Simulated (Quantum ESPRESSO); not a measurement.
**Fixed-spin-moment curve of YbS**

Wanted: E(M) for YbS from a parallel start.

Main program and level: Quantum ESPRESSO 7.5; PBE with U = 7.5 eV on Yb f (atomic projectors); plane waves with SSSP 1.3 efficiency PBE potentials, no spin-orbit coupling.

The database entry behind the starting cell differs from later determinations by our own check (about 0.3 % short), so it need not match the best structure at ambient conditions.

## (1) Set-up

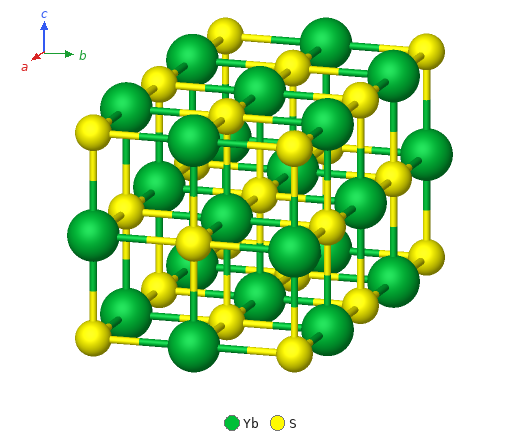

The starting structure, seen slightly off an axis (ytterbium green, sulfur yellow). 2×1×1 cells are drawn. This picture shows the conventional cell, with its axes. Some periodic images of atoms are drawn too.

The cell comes from the Crystallography Open Database.

## (2) The free run

pw.in reads:

```
&CONTROL
  calculation = 'scf'
  prefix = 'pwscf'
  outdir = './tmp'
  pseudo_dir = './pseudo'
  disk_io = 'nowf'
/
&SYSTEM
  ibrav = 0
  celldm(1) = 8
  nat = 2
  ntyp = 2
  ecutwfc = 50
  ecutrho = 400
  nbnd = 22
  occupations = 'smearing'
  smearing = 'fd'
  degauss = 0.00999582
  nspin = 2
  starting_magnetization(1) = 0.0417
  starting_magnetization(2) = 0
/
&ELECTRONS
  conv_thr = 4d-09
  electron_maxstep = 150
  mixing_beta = 0.3
/
ATOMIC_SPECIES
Yb    173.0540 Yb.paw.z_24.atompaw.wentzcovitch.v1.2.upf
S      32.0600 s_pbe_v1.4.uspp.F.UPF
CELL_PARAMETERS alat
   0.0000000000000    0.6704984505938    0.6704984505938
   0.6704984505938    0.0000000000000    0.6704984505938
   0.6704984505938    0.6704984505938    0.0000000000000
ATOMIC_POSITIONS crystal
Yb      0.5000000000    0.5000000000    0.5000000000
S       0.0000000000    0.0000000000    0.0000000000
K_POINTS automatic
6 6 6 0 0 0
HUBBARD {atomic}
U Yb-4f 7.5000
```

On the command line:

```
$ OMP_NUM_THREADS=1 mpirun -n 2 pw.x -nk 2 -in pw.in > pw.out
```

The program printed:

```text
Program PWSCF v.7.5 starts

     file Yb.paw.z_24.atompaw.wentzcovitch.v1.2.upf: wavefunction(s)  6S 0P 5D 0D 4F 0F renormalized
     Message from routine setup:
     using ibrav=0 with symmetry is DISCOURAGED, use correct ibrav instead

     K-points division:     npool     =       2
     Subspace diagonalization in iterative solution of the eigenvalue problem:

     G-vector sticks info
     --------------------
     sticks:   dense  smooth     PW     G-vecs:    dense   smooth      PW
     Sum        1585     793    241                41655    14649    2445

     Using Slab Decomposition

     bravais-lattice index     =            0
     lattice parameter (alat)  =       8.0000  a.u.
     unit-cell volume          =     308.6692 (a.u.)^3
     number of atoms/cell      =            2
     number of atomic types    =            2
     number of electrons       =        30.00
     number of Kohn-Sham states=           22
     kinetic-energy cutoff     =      50.0000  Ry
     charge density cutoff     =     400.0000  Ry
     scf convergence threshold =      4.0E-09
     mixing beta               =       0.3000
     number of iterations used =            8  plain     mixing
     Exchange-correlation=  SLA  PW   PBX  PBC
                           (   1   4   3   4   0   0   0)
     Hubbard projectors: atomic
     Hubbard parameters of DFT+U (Dudarev formulation) in eV:
     U(Yb-4f) =  7.5000

     Internal variables: lda_plus_u =T, lda_plus_u_kind = 0

     Internal variables: orbital_resolved =F, hub_pot_fix =F, apply_U = F

     celldm(1)=   8.000000  celldm(2)=   0.000000  celldm(3)=   0.000000
     celldm(4)=   0.000000  celldm(5)=   0.000000  celldm(6)=   0.000000

     crystal axes: (cart. coord. in units of alat)
               a(1) = (   0.000000   0.670498   0.670498 )
               a(2) = (   0.670498   0.000000   0.670498 )
               a(3) = (   0.670498   0.670498   0.000000 )

     reciprocal axes: (cart. coord. in units 2 pi/alat)
               b(1) = ( -0.745714  0.745714  0.745714 )
               b(2) = (  0.745714 -0.745714  0.745714 )
               b(3) = (  0.745714  0.745714 -0.745714 )

     PseudoPot. # 1 for Yb read from file:
     Yb.paw.z_24.atompaw.wentzcovitch.v1.2.upf
     Pseudo is Projector augmented-wave + core cor, Zval = 24.0
     Generated using ATOMPAW code
     Shape of augmentation charge: BESSEL
     Using radial grid of 1117 points,  8 beta functions with:
                l(1) =   0
                l(2) =   0
                l(3) =   1
                l(4) =   1
                l(5) =   2
                l(6) =   2
                l(7) =   3
                l(8) =   3
     Q(r) pseudized with 0 coefficients

     PseudoPot. # 2 for S  read from file:
     s_pbe_v1.4.uspp.F.UPF
     Pseudo is Ultrasoft + core correction, Zval =  6.0
     Generated by new atomic code, or converted to UPF format
     Using radial grid of  907 points,  6 beta functions with:
                l(1) =   0
                l(2) =   0
                l(3) =   1
                l(4) =   1
                l(5) =   2
                l(6) =   2
     Q(r) pseudized with  8 coefficients,  rinner =    1.300   1.300   1.300
                                                       1.300   1.300

     atomic species   valence    mass     pseudopotential
     Yb               24.00   173.05400     Yb( 1.00)
     S                 6.00    32.06000     S ( 1.00)

     Starting magnetic structure
     atomic species   magnetization
     Yb              0.042
     S               0.000

     48 Sym. Ops., with inversion, found

   Cartesian axes

     site n.     atom                  positions (alat units)
         1        Yb     tau(   1) = (   0.6704985   0.6704985   0.6704985  )
         2        S      tau(   2) = (   0.0000000   0.0000000   0.0000000  )

     number of k points=    16  Fermi-Dirac smearing, width (Ry)=  0.0100
                       cart. coord. in units 2pi/alat
        k(    1) = (   0.0000000   0.0000000   0.0000000), wk =   0.0046296
        k(    2) = (   0.1242856   0.1242856  -0.1242856), wk =   0.0370370
        k(    3) = (   0.2485713   0.2485713  -0.2485713), wk =   0.0370370
        k(    4) = (  -0.3728569  -0.3728569   0.3728569), wk =   0.0185185
        k(    5) = (   0.2485713   0.0000000  -0.0000000), wk =   0.0277778
        [... 11 further k-points ...]

     Dense  grid:    41655 G-vectors     FFT dimensions: (  50,  50,  50)

     Smooth grid:    14649 G-vectors     FFT dimensions: (  36,  36,  36)

     Generating pointlists ...
     new r_m :   0.2766 (alat units)  2.2126 (a.u.) for type    1
     new r_m :   0.2766 (alat units)  2.2126 (a.u.) for type    2

     Initial potential from superposition of free atoms

     starting charge      29.9960, renormalised to      30.0000

     STARTING HUBBARD OCCUPATIONS:

     =================== HUBBARD OCCUPATIONS ===================
     ------------------------ ATOM    1 ------------------------
     Tr[ns(  1)] (up, down, total) =   7.00000  6.00000 13.00000
     Atomic magnetic moment for atom   1 =   1.00000
     [... lines left out ...]
     Number of occupied Hubbard levels =   13.0000

     Atomic wfc used for Hubbard projectors are NOT orthogonalized

     Starting wfcs are   36 randomized atomic wfcs
     Checking if some PAW data can be deallocated...

     Self-consistent Calculation

     iteration #  1     ecut=    50.00 Ry     beta= 0.30
     Davidson diagonalization with overlap
     ethr =  1.00E-02,  avg # of iterations =  7.1

     =================== HUBBARD OCCUPATIONS ===================
     ------------------------ ATOM    1 ------------------------
     Tr[ns(  1)] (up, down, total) =   7.01196  7.01105 14.02302
     Atomic magnetic moment for atom   1 =   0.00091
     [... lines left out ...]
     Number of occupied Hubbard levels =   14.0230

     total energy              =   -1035.34882290 Ry
     estimated scf accuracy    <       0.37739166 Ry

     total magnetization       =     0.00 Bohr mag/cell
     absolute magnetization    =     0.04 Bohr mag/cell

     iteration #  2     ecut=    50.00 Ry     beta= 0.30
     Davidson diagonalization with overlap
     ethr =  1.26E-03,  avg # of iterations =  2.4

     total energy              =   -1035.46764691 Ry
     estimated scf accuracy    <       0.02561972 Ry

     total magnetization       =     0.00 Bohr mag/cell
     absolute magnetization    =     0.04 Bohr mag/cell

     iteration #  3     ecut=    50.00 Ry     beta= 0.30
     Davidson diagonalization with overlap
     ethr =  8.54E-05,  avg # of iterations =  3.8

     total energy              =   -1035.47076514 Ry
     estimated scf accuracy    <       0.00843777 Ry

     total magnetization       =     0.00 Bohr mag/cell
     absolute magnetization    =     0.03 Bohr mag/cell

     [... further iterations left out ...]

     iteration # 13     ecut=    50.00 Ry     beta= 0.30
     Davidson diagonalization with overlap
     ethr =  8.88E-10,  avg # of iterations =  2.8

     total energy              =   -1035.47305849 Ry
     estimated scf accuracy    <       0.00000005 Ry

     total magnetization       =     0.00 Bohr mag/cell
     absolute magnetization    =     0.00 Bohr mag/cell

     iteration # 14     ecut=    50.00 Ry     beta= 0.30
     Davidson diagonalization with overlap
     ethr =  1.76E-10,  avg # of iterations =  1.7

     total energy              =   -1035.47305847 Ry
     estimated scf accuracy    <       0.00000004 Ry

     total magnetization       =     0.00 Bohr mag/cell
     absolute magnetization    =     0.00 Bohr mag/cell

     iteration # 15     ecut=    50.00 Ry     beta= 0.30
     Davidson diagonalization with overlap
     ethr =  1.24E-10,  avg # of iterations =  2.0

     total energy              =   -1035.47305848 Ry
     estimated scf accuracy    <          6.0E-09 Ry

     total magnetization       =     0.00 Bohr mag/cell
     absolute magnetization    =     0.00 Bohr mag/cell

     iteration # 16     ecut=    50.00 Ry     beta= 0.30
     Davidson diagonalization with overlap
     ethr =  2.00E-11,  avg # of iterations =  2.0

     Magnetic moment per site  (integrated on atomic sphere of radius R)
     atom   1 (R=0.277)  charge= 21.8094  magn= -0.0000
     atom   2 (R=0.277)  charge=  5.2674  magn= -0.0000

     End of self-consistent calculation

     =================== HUBBARD OCCUPATIONS ===================
     ------------------------ ATOM    1 ------------------------
     Tr[ns(  1)] (up, down, total) =   6.95867  6.95867 13.91733
     Atomic magnetic moment for atom   1 =  -0.00000
     [... lines left out ...]
     Number of occupied Hubbard levels =   13.9173

     [... lines left out ...]
     the Fermi energy is    11.7103 ev

!    total energy              =   -1035.47305847 Ry
     estimated scf accuracy    <          1.8E-09 Ry
     smearing contrib. (-TS)   =      -0.00027041 Ry
     internal energy E=F+TS    =   -1035.47278806 Ry

     The total energy is F=E-TS. E is the sum of the following terms:
     one-electron contribution =    -391.96759215 Ry
     hartree contribution      =     180.04459120 Ry
     xc contribution           =     -47.09075053 Ry
     ewald contribution        =    -290.80778052 Ry
     Hubbard energy            =       0.02264364 Ry
     one-center paw contrib.   =    -485.67389970 Ry

     total magnetization       =     0.00 Bohr mag/cell
     absolute magnetization    =     0.00 Bohr mag/cell

     convergence has been achieved in  16 iterations

=------------------------------------------------------------------------------=
   JOB DONE.
=------------------------------------------------------------------------------=
```

The job ended after 51 s (2 MPI ranks of Intel Xeon Platinum 8375C at 2.90GHz (Ice Lake), shared host; peak memory 0.57 GiB; 1.7 min of CPU time).

The spin moment in the atom's sphere vanishes on all atoms.

Read from the output:

```yaml
smearing_term_ts: 0.003679 eV
magnetization: 0 μB
absolute_magnetization: 0 μB
final_state: non-magnetic
```

## (3) Moment fixed at 0 μB

The two spin channels are filled to separate Fermi energies, so that the total moment meets the target. Half of the up one less the down one is the slope dE/dM.

pw.in, as its differences from that of step 2:

```diff
@@ -19,4 +19,5 @@
   nspin = 2
-  starting_magnetization(1) = 0.0417
+  starting_magnetization(1) = 0.0021
   starting_magnetization(2) = 0
+  tot_magnetization = 0
 /
```

The program printed:

```text
     [... lines left out ...]
Program PWSCF v.7.5 starts
     [... lines left out ...]
     number of atoms/cell      =            2
     [... lines left out ...]
     number of electrons       =        30.00 (up:  15.00, down:  15.00)
     number of Kohn-Sham states=           22
     kinetic-energy cutoff     =      50.0000  Ry
     charge density cutoff     =     400.0000  Ry
     scf convergence threshold =      4.0E-09
     [... lines left out ...]
     48 Sym. Ops., with inversion, found
     [... lines left out ...]
     number of k points=    16  Fermi-Dirac smearing, width (Ry)=  0.0100
     [... lines left out ...]
     iteration # 12     ecut=    50.00 Ry     beta= 0.30
     [... lines left out ...]
     Magnetic moment per site  (integrated on atomic sphere of radius R)
     atom   1 (R=0.277)  charge= 21.8094  magn= -0.0000
     atom   2 (R=0.277)  charge=  5.2674  magn= -0.0000
     [... lines left out ...]
     Tr[ns(  1)] (up, down, total) =   6.95867  6.95867 13.91734
     [... lines left out ...]
     the spin up/dw Fermi energies are    11.7102   11.7102 ev
!    total energy              =   -1035.47305848 Ry
     estimated scf accuracy    <          6.0E-10 Ry
     smearing contrib. (-TS)   =      -0.00027038 Ry
     [... lines left out ...]
     total magnetization       =     0.00 Bohr mag/cell
     absolute magnetization    =     0.00 Bohr mag/cell
     convergence has been achieved in  12 iterations
```

It took 42 s on 2 MPI ranks; peak memory 0.36 GiB; 83 s of CPU time.

Read from the output:

| Property | Result |
| --- | --- |
| magnetization | 0 μB |
| absolute magnetization | 0 μB |
| half the difference of the two Fermi energies | 0 meV |
| largest moment | 0 μB |

## (4) Moment fixed at 0.1 μB

pw.in, as its differences from that of step 3:

```diff
@@ -19,5 +19,5 @@
   nspin = 2
-  starting_magnetization(1) = 0.0021
+  starting_magnetization(1) = 0.0042
   starting_magnetization(2) = 0
-  tot_magnetization = 0
+  tot_magnetization = 0.1
 /
```

The program printed:

```text
     [... lines left out ...]
Program PWSCF v.7.5 starts
     [... lines left out ...]
     number of atoms/cell      =            2
     [... lines left out ...]
     number of electrons       =        30.00 (up:  15.05, down:  14.95)
     number of Kohn-Sham states=           22
     kinetic-energy cutoff     =      50.0000  Ry
     charge density cutoff     =     400.0000  Ry
     scf convergence threshold =      4.0E-09
     [... lines left out ...]
     48 Sym. Ops., with inversion, found
     [... lines left out ...]
     number of k points=    16  Fermi-Dirac smearing, width (Ry)=  0.0100
     [... lines left out ...]
     iteration # 21     ecut=    50.00 Ry     beta= 0.30
     [... lines left out ...]
     Magnetic moment per site  (integrated on atomic sphere of radius R)
     atom   1 (R=0.277)  charge= 21.7977  magn=  0.0540
     atom   2 (R=0.277)  charge=  5.2630  magn=  0.0080
     [... lines left out ...]
     Tr[ns(  1)] (up, down, total) =   6.96476  6.92514 13.88990
     [... lines left out ...]
     the spin up/dw Fermi energies are    12.6767   11.0693 ev
!    total energy              =   -1035.46910802 Ry
     estimated scf accuracy    <          1.8E-10 Ry
     smearing contrib. (-TS)   =      -0.00264701 Ry
     [... lines left out ...]
     total magnetization       =     0.10 Bohr mag/cell
     absolute magnetization    =     0.10 Bohr mag/cell
     convergence has been achieved in  21 iterations
```

It took 66 s on 2 MPI ranks; peak memory 0.57 GiB.

Spin moment in the atom's sphere by atom:

```
atom  spin moment in the atom's sphere (μB)
 Yb1                                 0.0540
  S2                                 0.0080
```

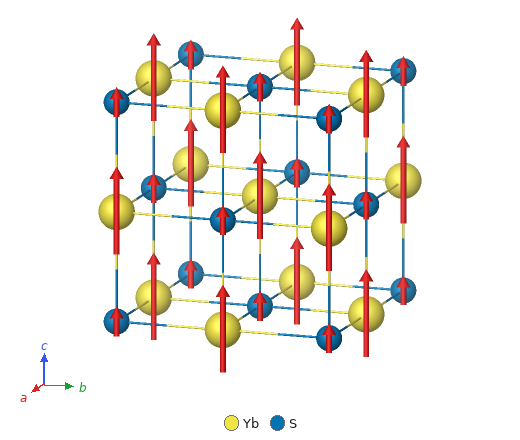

Spin moment in the atom's sphere as arrows, the longest 0.054 μB. Up and down stand for the sign. Arrows give size and sign along the axis of quantisation, drawn up and down the page. Each arrow also spans its atom, so small moments look longer than they are. Some periodic images of atoms are drawn too.

Numbers from this step:

- magnetization: 0.1 μB
- absolute magnetization: 0.1 μB
- half the difference of the two Fermi energies: 803.7 meV

## (5) Moment fixed at 0.2 μB

pw.in, as its differences from that of step 4:

```diff
@@ -19,5 +19,5 @@
   nspin = 2
-  starting_magnetization(1) = 0.0042
+  starting_magnetization(1) = 0.0083
   starting_magnetization(2) = 0
-  tot_magnetization = 0.1
+  tot_magnetization = 0.2
 /
```

The program printed:

```text
     [... lines left out ...]
Program PWSCF v.7.5 starts
     [... lines left out ...]
     number of atoms/cell      =            2
     [... lines left out ...]
     number of electrons       =        30.00 (up:  15.10, down:  14.90)
     number of Kohn-Sham states=           22
     kinetic-energy cutoff     =      50.0000  Ry
     charge density cutoff     =     400.0000  Ry
     scf convergence threshold =      4.0E-09
     [... lines left out ...]
     48 Sym. Ops., with inversion, found
     [... lines left out ...]
     number of k points=    16  Fermi-Dirac smearing, width (Ry)=  0.0100
     [... lines left out ...]
     iteration # 13     ecut=    50.00 Ry     beta= 0.30
     [... lines left out ...]
     Magnetic moment per site  (integrated on atomic sphere of radius R)
     atom   1 (R=0.277)  charge= 21.7858  magn=  0.1072
     atom   2 (R=0.277)  charge=  5.2592  magn=  0.0192
     [... lines left out ...]
     Tr[ns(  1)] (up, down, total) =   6.97002  6.89160 13.86162
     [... lines left out ...]
     the spin up/dw Fermi energies are    12.9179   10.8576 ev
!    total energy              =   -1035.46228054 Ry
     estimated scf accuracy    <          9.6E-10 Ry
     smearing contrib. (-TS)   =      -0.00441973 Ry
     [... lines left out ...]
     total magnetization       =     0.20 Bohr mag/cell
     absolute magnetization    =     0.20 Bohr mag/cell
     convergence has been achieved in  13 iterations
```

Wall time 43 s (2 MPI ranks); peak memory 0.56 GiB.

This step gave:

| Item | Value |
| --- | --- |
| magnetization | 0.2 μB |
| absolute magnetization | 0.2 μB |
| half the difference of the two Fermi energies | 1030 meV |
| largest moment | 0.1072 μB |

[end of part 1 of 2]

[Logs and program files are shortened in this print: banners, set-up blocks, solver, clock and traceback lines can be left out without a mark of their own.]

[Logs are printed without paths, hosts, clocks, repeated set-up lines and the standing remarks that a program may print on its own settings, such as how far it seeks lower states.]

[Hosts, paths, dates, database ids (printed as entryN), source tags and the programs' standing remarks are cut or masked in the printed files.]

[Where a cell is said to come from a database of computed structures, the database is the Materials Project.]
